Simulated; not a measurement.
# Magnetic state of hypothetical LiMnCl3 from several starts

Wanted: the moments of hypothetical LiMnCl3 and the energy of each order that was tried.

Main program and level: unnamed code; LDA with U = 2.4 eV on Mn d; plane-wave spin-polarised DFT, collinear, default PAW files, relaxation of atoms and cell.

## (1) Starting point

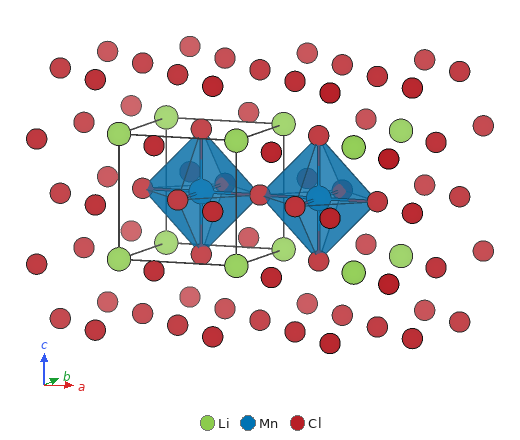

The cell as given, slightly off an axis (lithium green, manganese blue, chlorine red). 2×1×1 cells are drawn. Some periodic images of atoms are drawn too.

## (2) A first, coarse relaxation

Lattice and positions are set free, within the symmetry that the program keeps.

input.yaml reads:

```yaml
crystal:
  lattice:
    - [3.71761, 0.0, 0.0]
    - [0.0, 3.71761, 0.0]
    - [0.0, 0.0, 3.71761]
  atoms:
    - { symbol: Li, position: [0.0, 0.0, 0.0] }
    - { symbol: Mn, position: [0.5, 0.5, 0.5], spin: 4.5 }
    - { symbol: Cl, position: [0.5, 0.0, 0.5] }
    - { symbol: Cl, position: [0.5, 0.5, 0.0] }
    - { symbol: Cl, position: [0.0, 0.5, 0.5] }
magnetization:
  spin_polarized: true
kpoints:
  mp_grid: { grid: [6, 6, 6] }
hamiltonian:
  xc: lda
  hubbard: { sites: [{ species: Mn, l: d, u_eff: 2.4 }] }
scf:
  occupations: { method: fermi_dirac, width: 0.1 }
  lower_state_search: "off"
relax:
  adjacent_minimum: "off"
  f_tol: 0.05
  max_steps: 40
  cell: { stress_tol: 0.5 }
```

The run is started by

```console
dft run input.yaml --threads 2 --pin off --max-ram 5120MiB --backend cpu --events-out ev --progress --plain --runs-dir out
```

Numbers of over 12 decimals in the logs are rounded to 6 here.

The log of the run:

```text
Li: projections on atomic orbitals take those of the free atom 1s2 2s1, of charge +0.00 (hamiltonian.pseudopotentials.projection_atoms); the dataset's partial waves leave at most 8.9e-11 of an orbital's norm unspanned inside its sphere
Mn: projections on atomic orbitals take those of the free atom [Ne] 3s2 3p6 3d5 4s2, of charge +0.00 (hamiltonian.pseudopotentials.projection_atoms); the dataset's partial waves leave at most 9.0e-7 of an orbital's norm unspanned inside its sphere
Cl: projections on atomic orbitals take those of the free atom [Ne] 3s2 3p5, of charge +0.00 (hamiltonian.pseudopotentials.projection_atoms); the dataset's partial waves leave at most 2.1e-7 of an orbital's norm unspanned inside its sphere
Engine: dft, aarch64-unknown-linux-gnu
Pseudopotentials: kind: paw
Pseudopotential: Li, paw, valence charge 3, recommended cutoff 420 eV (normal), Li.paw
Pseudopotential: Mn, paw, valence charge 15, recommended cutoff 420 eV (normal), Mn.paw
Pseudopotential: Cl, paw, valence charge 7, recommended cutoff 420 eV (normal), Cl.paw
Functional definition: SPW92
  exchange = slater_x
  correlation = pw_c
Crystal: 5 atoms, lattice volume = 51.380 Å³
Basis set: ecut = 420 eV, 1021 PW (Γ)
Bands: 27, of which v1, the nominal top of the filled ones, is band 20 counted from 1 (19 counted from 0)
Symmetry: 48 space group operations
Space group: Pm-3m (ITA 221), of the structure as read, at distance tolerance 3.7e-5 Å
Magnetic group: BNS 221.92 (UNI 1594), of the structure as read, at distance tolerance 3.7e-5 Å
k-points: 20 of 216
Non-local potential: Li, projectors of the file, l = 0: 3, l = 1: 2, l = 2: 1
Non-local potential: Mn, projectors of the file, l = 0: 3, l = 1: 2, l = 2: 3, l = 3: 1
Non-local potential: Cl, projectors of the file, l = 0: 2, l = 1: 2, l = 2: 2
PAW form: soft (Blöchl's): semilocal exchange-correlation on the pseudo side does not see the compensation charge
PAW frozen core: Mn, regenerated for the run's functional, and the local potential with it (the file was generated under x = pbe(κ = 0.804, μ = 0.219515), c = pbe(β = 0.066725))
PAW frozen core: Cl, regenerated for the run's functional, and the local potential with it (the file was generated under x = pbe(κ = 0.804, μ = 0.219515), c = pbe(β = 0.066725))
PAW one-centre angular grid: Li, 110 points (default); XC on 64 Gauss nodes
PAW one-centre angular grid: Mn, 590 points (default); XC on 64 Gauss nodes
PAW one-centre angular grid: Cl, 110 points (default); XC on 64 Gauss nodes
Initial density: superposition of atomic densities (chi_scale 0.1, normalization cell, long waves kept (reshape's long-wave potential 0.00 eV rms))
Starting moments: Σ|m| = 4.5 μB on 1 of 5 sites
Initial wavefunctions: pseudopotential atomic-orbital guess
Functional: x = slater, c = lda
SCF iter   1: F=—  HF=-7175.443443 eV  |F-HF|=—  |Δ(HF+E_count)|=         —  Δρ=3.59e-1 (↑7.22e-2 ↓3.59e-1)  dr2=9.46e1  dr2_m=1.09e1  M=1.377 μB ∫|m|=1.431 μB  β_m=0.30  ethr=3.10e-3  ⟨swp⟩=6.2  Hψ=5086  notcnv=0
preconditioner: auto → Kerker (q_TF=auto, 2.606 Å⁻¹)  [metal: Δε(μ)=0.017 eV  Ē_g=14.299 eV  σ=0.100 eV  W_gap=0.04  n_scr=18 (ndim 8)  ℏωp=27.9 eV  f_vac=0.001  D(μ)=4.31/eV (n_scr^D=56)]
spin=Collinear: Kerker preconditioning applied to the charge; magnetization (m = ρ↑ − ρ↓) channel mixes plain (no charge-response kernel on spin).
SCF iter   2: F=—  HF=-7165.350586 eV  |F-HF|=—  |Δ(HF+E_count)|=    1.01e1  Δρ=9.88e-2 (↑9.88e-2 ↓7.47e-2)  dr2=2.56e0  dr2_m=2.99e0  M=2.866 μB ∫|m|=2.919 μB  β_m=0.30  ethr=3.10e-3  ⟨swp⟩=4.0  Hψ=2990  notcnv=0  defer=52
Mixer restart at iter 2: flushing history
[...]
relax step   4: F+E_penalty+E_count = -7176.70080005 eV  Δ(F+E_penalty+E_count) = -2.227e0 eV  max|allowed force component| = 2.005e-29 eV/Å  Δτ_max = 0.0000 Å  P = +25.517 GPa  Ω = 77.634 Å³  energy of the carried Pulay correction = -4.814e-3 eV  (8 SCF iters, dr2 threshold 5.00e-7 eV, accepted)
[...]
relax step   6: F+E_penalty+E_count = -7178.42562502 eV  Δ(F+E_penalty+E_count) = -5.116e-1 eV  max|allowed force component| = 2.731e-29 eV/Å  Δτ_max = 0.0000 Å  P = +0.189 GPa  Ω = 99.451 Å³  energy of the carried Pulay correction = -7.573e-3 eV  (7 SCF iters, dr2 threshold 5.00e-7 eV, accepted)
[...]
relax step   8: F+E_penalty+E_count = -7179.42877184 eV  Δ(F+E_penalty+E_count) = -2.906e-1 eV  max|allowed force component| = 5.348e-29 eV/Å  Δτ_max = 0.0000 Å  P = +3.419 GPa  Ω = 107.476 Å³  energy of the carried Pulay correction = -9.519e-4 eV  (7 SCF iters, dr2 threshold 5.00e-7 eV, accepted)
[...]
relax step  10: F+E_penalty+E_count = -7179.50672198 eV  Δ(F+E_penalty+E_count) = -2.364e-3 eV  max|allowed force component| = 3.423e-30 eV/Å  Δτ_max = 0.0000 Å  P = +0.077 GPa  Ω = 114.988 Å³  stress off target by 7.71e-2 GPa  SCF on the basis re-selected at this cell (its energy is not comparable with the rows above)  (5 SCF iters)
basis re-selected at this cell: Δ(F+E_penalty+E_count) = -2.364e-3 eV, ΔP = +0.027 GPa vs the last step (what re-selecting the basis moved, of the pressure what is left beyond the Pulay correction that the steps carried, after the strain that the cell walked since its last selection, with what the two solves' SCF thresholds leave and, on support functions, any second-order correction that the steps lacked; it is no measure of the basis error at this ecutwfc). The dense FFT grid was sized anew with the basis: this SCF ran on 36×36×36 points, the steps before it on 32×32×32, so part of this shift can come from that change (see relax.cell in the input reference). [rest of the remark cut]
SCF converged after 5 iterations
Magnetization: 4.9999 μB (22.0000 up, 17.0000 down)
Absolute magnetization: 4.9999 μB (∫|ρ↑−ρ↓|, with the PAW one-centre terms)
Spin contamination: 0.0056 ħ² per cell (⟨S²⟩ above its minimum at these occupations)
Per-site moments (μB) at R_I (Å): [(0.00275973, 1.418382), (4.315500, 1.002948), (0.073555, 1.002948), (0.073555, 1.002948), (0.073555, 1.002948)]
Free energy (F): -7179.506722 eV
Harris-Foulkes:  -7179.506722 eV  (|F-HF|=4.98e-10)
Internal energy: -7179.506660 eV  (E = F + TS)
E sigma→0 (E₀):  -7179.506691 eV
Entropy (-TS):   -0.000062 eV (-0.012 meV/atom)
Fermi energy:    5.050511 eV
--- Per-component energies (eV) ---
  E_band       = -551.452497
  E_kinetic    = 803.779614
  E_local      = -4287.825307  (includes V_loc(G=0)·N_el)
  E_nonlocal   = 315.337600
  E_hartree    = 1728.122644
  E_xc         = -437.651445
  E_vxc        = -518.816000  (∫ρ·V_xc dr)
  E_hubbard    = 0.437934  (on-site DFT+U / exact-exchange correction)
  E_vhub       = -5.518559  (the Hubbard potential's part of the band-sum identity)
  E_paw        = -3143.533569  (= ΣΔE_a)
  E_vpaw       = -314.653750  (= ΣTr[D̂ρ^β])
  E_aug_tail   = 0.000303  (compensation charges beyond the density's cutoff)
  E_ewald      = -2159.129862
  E_core_change = 0.955428  (= ΣΔE_core)
  E_smearing   = -0.000062  (= −TS)
  E_closure    = -0.000000  (closes the sum)
  Σ components = -7179.506722   (vs F -7179.506722, Δ=0.00e0)
--- Forces (eV/Å), atoms counted from 1 ---
  atom   1  Li    -0.00000000     0.00000000    -0.00000000
  atom   2  Mn    -0.00000000    -0.00000000     0.00000000
  atom   3  Cl    -0.00000000    -0.00000000     0.00000000
  atom   4  Cl    -0.00000000    -0.00000000    -0.00000000
  atom   5  Cl    -0.00000000    -0.00000000    -0.00000000
  max |Σ_I F_I| component: 6.87e-30 eV/Å
--- Stress (GPa, compression-positive) ---
        0.077142      -0.000000      -0.000000
       -0.000000       0.077142      -0.000000
       -0.000000      -0.000000       0.077142
  P = ⅓ Tr σ = 0.0771 GPa (0.771 kbar)
Occupation matrices written to <dir>
--- Relaxed structure (8 steps of the walk, 8 accepted, 2 SCFs on fresh bases) ---
  F+E_penalty+E_count = -7179.50672198 eV   max|allowed force component| = 3.423e-30 eV/Å   (the final SCF, on the basis selected at the relaxed cell)
  cell:  # Å, volume = 114.9881 Å³
    - [4.862776, 0, 0]
    - [0, 4.862776, 0.0]
    - [0, 0.0, 4.862776]
  atoms:
    - { symbol: Li, position: [0, 0, 0] }
    - { symbol: Mn, position: [0.5, 0.5, 0.5] }
    - { symbol: Cl, position: [0.5, 0, 0.5] }
    - { symbol: Cl, position: [0.5, 0.5, 0] }
    - { symbol: Cl, position: [0, 0.5, 0.5] }
```

Run time: 23 s. Hardware: 2 threads of Arm Neoverse V2, shared host; peak memory 0.47 GiB; 44 s of CPU time.

Relaxation path:

```tsv
step	energy less that of the first step (eV)	largest force component (eV/Å)	pressure (GPa)	volume (Å³)
1	0.0000	0.0000	147.15	51.38
2	-5.5454	0.0000	84.32	59.27
3	-9.0515	0.0000	50.11	67.92
4	-11.2788	0.0000	25.52	77.63
5	-12.4921	0.0000	14.37	87.95
6	-13.0036	0.0000	0.19	99.45
7*	-13.7161	0.0000	8.52	99.45
8	-14.0068	0.0000	3.42	107.48
9	-14.0823	0.0000	0.05	114.99
10*	-14.0847	0.0000	0.08	114.99
```

Relaxation steps marked * repeat the geometry before them on a plane-wave basis chosen anew for their cell, so energy and pressure can jump there.

Forces are held to the 48 operations that the run works with; a distortion that breaks them can't arise in this run.

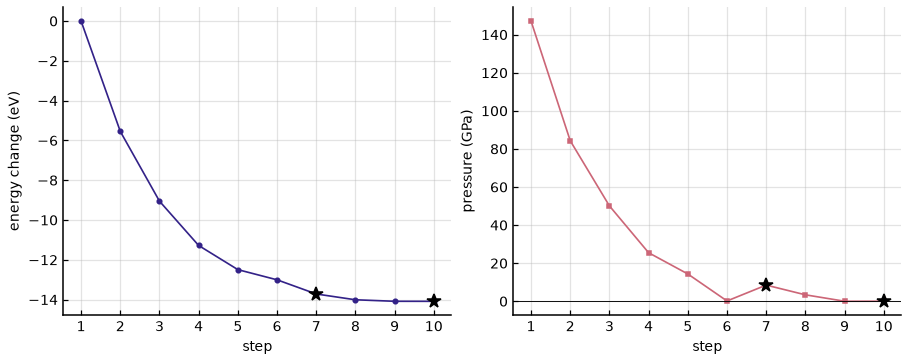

Energy and pressure along the relaxation. Stars mark steps on a basis chosen anew.

```tsv
cell as run	before	after	change
a (Å)	3.718	4.863	+30.8 %
b (Å)	3.718	4.863	+30.8 %
c (Å)	3.718	4.863	+30.8 %
volume (Å³/atom)	10.28	23.00	+123.8 %
```

The relaxation ends with a pressure of 0.08 GPa.

## (3) Relaxing the structure

This relaxation starts from the cell in which the run before ended, with a plane-wave basis chosen for that cell.

input.yaml, the sections that differ from step 2:

```yaml
crystal:
  lattice:
    - [4.86277583, 0.0, 0.0]
    - [0.0, 4.86277583, 0.0]
    - [0.0, 0.0, 4.86277583]
  atoms:
    - { symbol: Li, position: [0.0, 0.0, 0.0] }
    - { symbol: Mn, position: [0.5, 0.5, 0.5], spin: 4.5 }
    - { symbol: Cl, position: [0.5, 0.0, 0.5] }
    - { symbol: Cl, position: [0.5, 0.5, 0.0] }
    - { symbol: Cl, position: [0.0, 0.5, 0.5] }
relax:
  adjacent_minimum: "off"
  f_tol: 0.01
  max_steps: 60
  cell: {}
# magnetization, kpoints, hamiltonian, scf: as in step 2
```

The log of the run:

```text
[...]
Crystal: 5 atoms, lattice volume = 114.988 Å³
Basis set: ecut = 420 eV, 2301 PW (Γ)
Bands: 27, of which v1, the nominal top of the filled ones, is band 20 counted from 1 (19 counted from 0)
Symmetry: 48 space group operations
[...]
k-points: 20 of 216
[...]
Starting moments: Σ|m| = 4.5 μB on 1 of 5 sites
[...]
SCF iter   1: F=—  HF=-7194.871046 eV  |F-HF|=—  |Δ(HF+E_count)|=         —  Δρ=3.28e-1 (↑8.68e-2 ↓3.28e-1)  dr2=2.35e2  dr2_m=1.66e1  M=1.025 μB ∫|m|=1.028 μB  β_m=0.30  ethr=3.10e-3  ⟨swp⟩=6.0  Hψ=4858  notcnv=0
[...]
SCF iter  12: F=-7179.506722 eV  HF=-7179.506722 eV  |F-HF|=1.01e-8  |Δ(HF+E_count)|=   1.22e-7  Δρ=2.71e-6 (↑2.71e-6 ↓2.17e-6)  dr2=3.23e-8  dr2_m=8.76e-10  M=5.000 μB ∫|m|=5.000 μB  ethr=2.56e-10  ⟨swp⟩=4.0  Hψ=3413  notcnv=0
SCF 1 converged in 12 iterations: F = -7179.506722 eV  dr2 = 3.23e-8
[...]
relax step   1: F+E_penalty+E_count = -7179.50672197 eV  Δ(F+E_penalty+E_count) = +0.000e0 eV  max|allowed force component| = 1.096e-28 eV/Å  Δτ_max = 0.0000 Å  P = +0.077 GPa  Ω = 114.988 Å³  (12 SCF iters, dr2 threshold 1.00e-7 eV, accepted)
[...]
relax step   2: F+E_penalty+E_count = -7179.50675920 eV  Δ(F+E_penalty+E_count) = -3.723e-5 eV  max|allowed force component| = 4.983e-30 eV/Å  Δτ_max = 0.0000 Å  P = +0.022 GPa  Ω = 115.137 Å³  energy of the carried Pulay correction = -8.829e-6 eV  (5 SCF iters, dr2 threshold 1.49e-8 eV, accepted)
[...]
relax step   3: F+E_penalty+E_count = -7179.50677425 eV  Δ(F+E_penalty+E_count) = -1.505e-5 eV  max|allowed force component| = 2.276e-29 eV/Å  Δτ_max = 0.0000 Å  P = +0.022 GPa  Ω = 115.137 Å³  stress off target by 2.23e-2 GPa  SCF on the basis re-selected at this cell (its energy is not comparable with the rows above)  (5 SCF iters)
[...]
SCF converged after 5 iterations
Magnetization: 4.9999 μB (22.0000 up, 17.0000 down)
Absolute magnetization: 4.9999 μB (∫|ρ↑−ρ↓|, with the PAW one-centre terms)
[...]
Per-site moments (μB) at R_I (Å): [(0.00274347, 1.418992), (4.316745, 1.003379), (0.073381, 1.003379), (0.073381, 1.003379), (0.073381, 1.003379)]
Free energy (F): -7179.506774 eV
[...]
Internal energy: -7179.506714 eV  (E = F + TS)
E sigma→0 (E₀):  -7179.506744 eV
Entropy (-TS):   -0.000060 eV (-0.012 meV/atom)
Fermi energy:    5.035394 eV
[...]
--- Stress (GPa, compression-positive) ---
        0.022302      -0.000000       0.000000
       -0.000000       0.022302       0.000000
        0.000000       0.000000       0.022302
  P = ⅓ Tr σ = 0.0223 GPa (0.223 kbar)
Occupation matrices written to <dir>
--- Relaxed structure (2 steps of the walk, 2 accepted, 1 SCFs on fresh bases) ---
[...]
cell:  # Å, volume = 115.1365 Å³
    - [4.864868, 0, 0]
    - [0, 4.864868, 0]
    - [0, 0, 4.864868]
  atoms:
    - { symbol: Li, position: [0, 0, 0] }
    - { symbol: Mn, position: [0.5, 0.5, 0.5] }
    - { symbol: Cl, position: [0.5, 0, 0.5] }
    - { symbol: Cl, position: [0.5, 0.5, 0] }
    - { symbol: Cl, position: [0, 0.5, 0.5] }
```

The job ended after 10 s (2 threads; peak memory 0.47 GiB; 20 s of CPU time).

Little changed from the start: no atom moved by 0.005 Å and no cell edge by 0.1 %.

## (4) Run 1 (ferro +)

A self-consistent run from these starting moments shows which magnetic state they lead to.

All moments start parallel, the simplest order.

input.yaml, the sections that differ from step 3:

```yaml
crystal:
  lattice:
    - [4.86486787, 0.0, 0.0]
    - [0.0, 4.86486787, 0.0]
    - [0.0, 0.0, 4.86486787]
  atoms:
    - { symbol: Li, position: [0.0, 0.0, 0.0] }
    - { symbol: Mn, position: [0.5, 0.5, 0.5], spin: 4.5 }
    - { symbol: Cl, position: [0.5, 0.0, 0.5] }
    - { symbol: Cl, position: [0.5, 0.5, 0.0] }
    - { symbol: Cl, position: [0.0, 0.5, 0.5] }
scf:
  occupations: { method: fermi_dirac, width: 0.1 }
checkpoint:
  write: ground.run
  compress: false
  write_wavefunctions: false
  write_every: 100000
# magnetization, kpoints, hamiltonian: as in step 3
# relax: removed
```

The log of the run:

```text
[...]
Crystal: 5 atoms, lattice volume = 115.137 Å³
Basis set: ecut = 420 eV, 2301 PW (Γ)
Bands: 27, of which v1, the nominal top of the filled ones, is band 20 counted from 1 (19 counted from 0)
Symmetry: 48 space group operations
[...]
k-points: 20 of 216
[...]
Starting moments: Σ|m| = 4.5 μB on 1 of 5 sites
[...]
SCF iter   1: F=—  HF=-7194.688430 eV  |F-HF|=—  |Δ(HF+E_count)|=         —  Δρ=3.33e-1 (↑8.03e-2 ↓3.33e-1)  dr2=2.35e2  dr2_m=1.81e1  M=1.136 μB ∫|m|=1.176 μB  β_m=0.30  ethr=3.10e-3  ⟨swp⟩=6.0  Hψ=4853  notcnv=0
[...]
SCF iter   4: F=—  HF=-7178.954491 eV  |F-HF|=—  |Δ(HF+E_count)|=   4.50e-1  Δρ=1.48e-2 (↑1.48e-2 ↓7.47e-3)  dr2=2.58e-1  dr2_m=1.12e-1  M=4.997 μB ∫|m|=4.997 μB  β_m=0.30  ethr=3.10e-3  ⟨swp⟩=3.3  Hψ=2614  notcnv=0  defer=10
[...]
spin-set hold released at iteration 4 (site moments contracting): the magnetisation degrees of freedom join the quasi-Newton model from the next iteration; the mixer history was flushed
SCF iter   5: F=—  HF=-7179.214041 eV  |F-HF|=—  |Δ(HF+E_count)|=   2.60e-1  Δρ=7.83e-3 (↑7.83e-3 ↓7.57e-3)  dr2=1.38e-1  dr2_m=5.13e-2  M=4.999 μB ∫|m|=4.999 μB  β_m=0.61  ethr=6.63e-4  ⟨swp⟩=2.2  Hψ=1521  notcnv=0  defer=12
[...]
SCF iter  13: F=-7179.506774 eV  HF=-7179.506774 eV  |F-HF|=1.58e-10  |Δ(HF+E_count)|=   3.70e-8  Δρ=2.08e-6 (↑2.08e-6 ↓1.23e-6)  dr2=1.06e-8  dr2_m=4.17e-10  M=5.000 μB ∫|m|=5.000 μB  ethr=2.56e-10  ⟨swp⟩=5.5  Hψ=3622  notcnv=0
SCF 1 converged in 13 iterations: F = -7179.506774 eV  dr2 = 1.06e-8
[...]
SCF converged after 13 iterations
Magnetization: 4.9999 μB (22.0000 up, 17.0000 down)
Absolute magnetization: 4.9999 μB (∫|ρ↑−ρ↓|, with the PAW one-centre terms)
[...]
Per-site moments (μB) at R_I (Å): [(0.00274344, 1.418992), (4.316745, 1.003379), (0.073380, 1.003379), (0.073380, 1.003379), (0.073380, 1.003379)]
Free energy (F): -7179.506774 eV
[...]
Internal energy: -7179.506714 eV  (E = F + TS)
E sigma→0 (E₀):  -7179.506744 eV
Entropy (-TS):   -0.000060 eV (-0.012 meV/atom)
Fermi energy:    5.035450 eV
[...]
Occupation matrices written to <dir>
```

Wall time 5.2 s (2 threads); peak memory 0.44 GiB.

The column dr2 measures how far the density is from self-consistency, as an energy; F and HF (Harris–Foulkes) agree once it is small.

Site moment by atom:

```tsv
atom	site moment (μB)
Li1	0.00
Mn2	4.32
Cl3	0.07
Cl4	0.07
Cl5	0.07
```

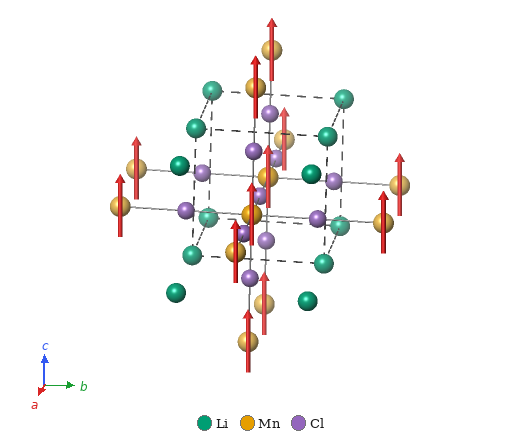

Site moment as arrows, the longest 4.32 μB. Up and down stand for the sign. Arrows give size and sign along the axis of quantisation, drawn up and down the page. 2×1×1 cells are drawn. Some periodic images of atoms are drawn too.

The run ends ferromagnetic, with moments up to 4.32 μB.

(Continued in part 2 of 2.)

[Logs and program files are shortened in this print: banners, set-up blocks, solver, clock and traceback lines can be left out without a mark of their own.]

[Logs are printed without paths, hosts, clocks, repeated set-up lines and the standing remarks that a program may print on its own settings, such as how far it seeks lower states.]

[Hosts, paths, dates, database ids (printed as entryN), source tags and the programs' standing remarks are cut or masked in the printed files.]

[Where a cell is said to come from a database of computed structures, the database is the Materials Project.]
